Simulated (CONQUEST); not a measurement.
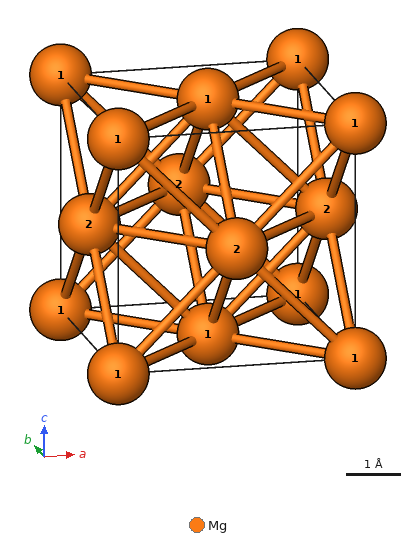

The input geometry (ball-and-stick view of the cell 2 times as large as that of the calculation, set on its symmetry axes, seen slightly off an axis; atoms are numbered from 1 in the order of the input). Near neighbours in the crystal (not all of them lie inside the picture): Mg has 12 Mg at 3.22 Å.

Run report: Mg, single-point calculation at one volume of an equation of state

System: Mg (Fm-3m, 2 atoms in the cell).
Method: Kohn-Sham DFT of a periodic cell, PBE, PseudoDojo NC PBE, no spin polarisation (CONQUEST 1.3).

The structure derives from a Materials Project entry. It belongs to a series of runs on one base structure; here: volume scaled by 1.04.

## Input file
```
IO.Title Mg
IO.Coordinates coords.dat
IO.FractionalAtomicCoords T
IO.Iprint 2
IO.Iprint_init 1
General.NumberOfSpecies 1
General.PseudopotentialType hamann
AtomMove.TypeOfRun static
AtomMove.FullStress T
Grid.PointsAlongX 32
Grid.PointsAlongY 32
Grid.PointsAlongZ 48
DM.SolutionMethod diagon
Diag.MPMesh T
Diag.GammaCentred T
Diag.MPMeshX 8
Diag.MPMeshY 8
Diag.MPMeshZ 6
Diag.kT 0.00183747
minE.SCTolerance 1e-6
SC.MaxIters 100
IO.AtomChargeOutput T
%block ChemicalSpeciesLabel
1 24.310 Mg
%endblock
```

Command:
```bash
Conquest
```

## Output
```
Simulation cell dimensions:     6.0766 a0 x     6.0766 a0 x     8.5937 a0

      Atomic coordinates (a0)
         Atom         X         Y         Z  Species
            1    0.0000    0.0000    0.0000        1
            2    3.0383    3.0383    4.2968        1

         Monkhorst-Pack mesh:   8 x   8 x   6 gamma-centred
        This calculation includes non-local pseudopotentials,
         with a maximum core radius of      9.03060065

    Job title: Mg
    Job to be run: static calculation

    Ground state search:
      Support functions represented with PAO basis
      1:1 PAO to SF mapping
      Non-spin-polarised electrons
      Solving for the K matrix using diagonalisation
      Using Fermi-Dirac smearing

    Integration grid size:     32 x   32 x   48

    Integration grid spacing:  0.190 a0 x 0.190 a0 x 0.179 a0

    Number of species:  1
    --------------------------------------------------------
    |   #  mass (au)  Charge (e)  SF Rad (a0)  NSF  Label  |
    --------------------------------------------------------
    |   1     24.310      10.000        9.305    9  Mg     |
    --------------------------------------------------------
          SCF tolerance:                 0.00000100
          SCF iterations:               100

    The functional used will be GGA PBE96

           radial cut-off to be used is taken to be max PAO cut-off radius for this species:    9.030601

           greatest ang. mom. for making density from PAOs:  1
    Minimum blocs/proc is      768. Maximum blocs/proc is      768
    set_atom_dens: In set_atomic_density, electrons :      20.000000000000
 matrix_size & matrix_size_padH =           18          18

    Screened ion int: energy:     -90.239891532593 Ha

    new_SC_potl: Starting.  Tolerance:  0.10000E-05

    PulayMixSC: Starting Pulay mixing, A_up =  0.500 A_dn =  0.500
    PulayMixSC: Spin non-polarised calculation.
          Harris-Foulkes Energy            :      -118.768671269998634 Ha
          GroundState Energy (E-(1/2)TS)   :      -118.768767305117322 Ha
          Free Energy (E-TS)               :      -118.768863340235995 Ha
          DFT Total Energy                 :      -118.765377317545585 Ha
          Total number of electrons        :        20.000000000000444
    PulayMixSC: Pulay iteration     1 residual:              0.18121E-02
          Harris-Foulkes Energy            :      -118.766374301907476 Ha
          GroundState Energy (E-(1/2)TS)   :      -118.766471667875877 Ha
          Free Energy (E-TS)               :      -118.766569033844291 Ha
          DFT Total Energy                 :      -118.765730136458743 Ha
          Total number of electrons        :        20.000011424804811
    PulayMixSC: Pulay iteration     2 residual:              0.81095E-03
          Harris-Foulkes Energy            :      -118.765807709062955 Ha
          GroundState Energy (E-(1/2)TS)   :      -118.765906253648438 Ha
          Free Energy (E-TS)               :      -118.766004798233936 Ha
          DFT Total Energy                 :      -118.765806825369580 Ha
          Total number of electrons        :        20.000021150084685
    PulayMixSC: Pulay iteration     3 residual:              0.97755E-04
          Harris-Foulkes Energy            :      -118.765807036613154 Ha
          GroundState Energy (E-(1/2)TS)   :      -118.765905500985056 Ha
          Free Energy (E-TS)               :      -118.766003965356973 Ha
          DFT Total Energy                 :      -118.765807034111617 Ha
          Total number of electrons        :        20.000023100553982
    PulayMixSC: Pulay iteration     4 residual:              0.39083E-05
          Harris-Foulkes Energy            :      -118.765806718851991 Ha
          GroundState Energy (E-(1/2)TS)   :      -118.765905178964019 Ha
          Free Energy (E-TS)               :      -118.766003639076047 Ha
          DFT Total Energy                 :      -118.765806718956654 Ha
          Total number of electrons        :        20.000023270490377
    PulayMixSC: Pulay iteration     5 residual:              0.32428E-06
    PulayMixSC: Reached SCF tolerance of  0.32428E-06 after      5 iterations
      | Number of electrons      =        20.000023
      |* band energy as 2Tr[K.H] =       -34.030205813048767 Ha
      |  screened ion-ion energy =       -90.239891532593020 Ha
      |  Ha correction           =         0.790943192703758 Ha
      |  XC correction           =         4.713348818411576 Ha
      | GS Energy as E-(1/2)TS   =      -118.765905178964019 Ha
      | Free Energy as E-TS      =      -118.766003639076047 Ha
      |* Harris-Foulkes energy   =      -118.765806718851991 Ha
      |* DFT total energy        =      -118.765806718956654 Ha
      |  estimated accuracy      =         0.000000000104663 Ha

    force: Forces on atoms (Ha/a0)
    force:  Atom   X              Y              Z
    force:     1  -0.0000000000  -0.0000000000   0.0000000000
    force:     2  -0.0000000000  -0.0000000000   0.0000000000

    force: Maximum force :        0.00000000(Ha/a0) on atom         1 in z direction
    force: Force Residual:        0.00000000 Ha/a0
    force: Total stress:          0.04883575     0.00000000     0.00000000 GPa
                             0.00000000     0.04883575    -0.00000000
                             0.00000000    -0.00000000     1.48401843
    force: Average pressure:     -0.52722998 GPa

    force: Finished force
    get_E_and_F: Change in energy during last step of electronic optimisation:  0.31776E-06

    BIBLIOGRAPHY: Please consider citing the following references in the conquest.bib file

    CONQUEST:         Bowler2002pt, Miyazaki2004, Nakata2020
    Basis:            Bowler2019
    DM:               Bowler:2006xr
    Pseudopotentials: Hamann2013, Bowler2019
    XC functional:    Perdew1996
```

## File coords.dat
```
    6.0766474373     0.0000000000     0.0000000000
    0.0000000000     6.0766474373     0.0000000000
    0.0000000000     0.0000000000     8.5936772187
2
  0.0000000000   0.0000000000   0.0000000000 1 T T T
  0.5000000000   0.5000000000   0.5000000000 1 T T T
```

## Summary

| quantity | value |
| --- | --- |
| outcome | converged |
| space group (tolerance 0.01 Å) | Fm-3m (225) |
| electrons treated | 20 |
| free energy | −3231.7876 eV |
| Fermi energy | −4.322 eV |
| gap on the k-point mesh | none (metallic) |
| pressure | −0.53 GPa |
| largest force (length of the vector) | under 0.001 eV/Å |
| hardware | 1 thread of Intel Xeon @ 2.50GHz (Skylake/Cascade Lake), 16 GiB of memory available, shared host |
| wall time | 30 s |
| peak memory | 0.37 GiB |
